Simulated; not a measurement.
# Formation energy of O_i in ZrO₂

An O interstitial, placed in a void with 6 neighbours (O_i) in ZrO₂ (P2₁/c), in a supercell of 96 atoms. The total energies were computed with PBEsol, at geometries from r²SCAN. Zero on the horizontal axis is the valence edge.

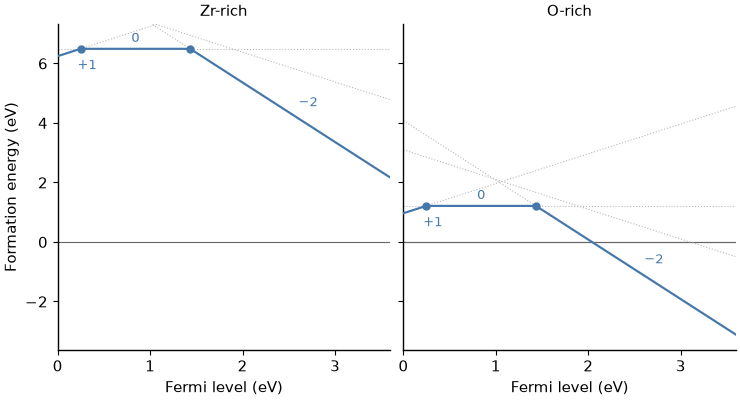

As the Fermi level rises through the gap, the lowest state goes +1 → 0 → −2. The transition levels are ε(+1/0) = 0.25 eV and ε(0/−2) = 1.43 eV, counted from the valence edge. −1 is never the lowest state: the defect goes from 0 straight to −2, which is called negative-U behaviour. Going from Zr-rich to O-rich conditions lowers all formation energies by 5.28 eV and leaves the transition levels where they are. Dotted lines continue the other charge states. Under O-rich conditions the energy falls below zero for some positions of the Fermi level, where the crystal would take up the defect by itself. Each limit is set by that element alone; where another compound of these elements is stable, the true range is narrower. Charge states from +1 to −2 were run. Only this site was run; in some charge states another one may be lower. The corrections for finite cell size reach 0.17 eV. PBEsol gives a gap of 3.60 eV, probably less than the measured one, and it can misplace deep levels by an eV or more.

Wall times in the study that this comes from, which may hold more runs than are used here, on shared hosts:

| run | level | formula | atoms | charge | k-mesh | cutoff | hardware | wall time |
| --- | --- | --- | --- | --- | --- | --- | --- | --- |
| SCF | PBEsol | Zr32O65 | 97 | -2 | 1×1×1 | 420 eV | 1 × NVIDIA H100 80GB HBM3 with 6 threads of AMD EPYC 7R13 (Zen 3) | 2.7 s |
| SCF | PBEsol, spin-polarised | Zr32O65 | 97 | -2 | 1×1×1 | 420 eV | 1 × NVIDIA H100 80GB HBM3 with 6 threads of AMD EPYC 7R13 (Zen 3) | 7 s |
| SCF | PBEsol, spin-polarised | Zr32O65 | 97 | -1 | 1×1×1 | 420 eV | 1 × NVIDIA H100 80GB HBM3 with 6 threads of AMD EPYC 7R13 (Zen 3) | 7 s |
| SCF | PBEsol | Zr32O65 | 97 | 0 | 1×1×1 | 420 eV | 1 × NVIDIA H100 80GB HBM3 with 6 threads of AMD EPYC 7R13 (Zen 3) | 3.3 s |
| SCF | PBEsol, spin-polarised | Zr32O65 | 97 | 0 | 1×1×1 | 420 eV | 1 × NVIDIA H100 80GB HBM3 with 6 threads of AMD EPYC 7R13 (Zen 3) | 5.1 s |
| SCF | PBEsol, spin-polarised | Zr32O65 | 97 | +1 | 1×1×1 | 420 eV | 1 × NVIDIA H100 80GB HBM3 with 6 threads of AMD EPYC 7R13 (Zen 3) | 4.9 s |
| SCF and bands | PBEsol | ZrO2 | 12 | 0 | 2×2×2 | 420 eV | 6 threads of AMD EPYC 7R13 (Zen 3) | 18 s |
| place-levels (post-processing) | PBEsol | Zr32O65 | 97 | 0 | – | – | 6 threads of AMD EPYC 7R13 (Zen 3) | 0.38 s |

Each time is that of one step. Some steps read the files of earlier runs, which need not all be listed here.
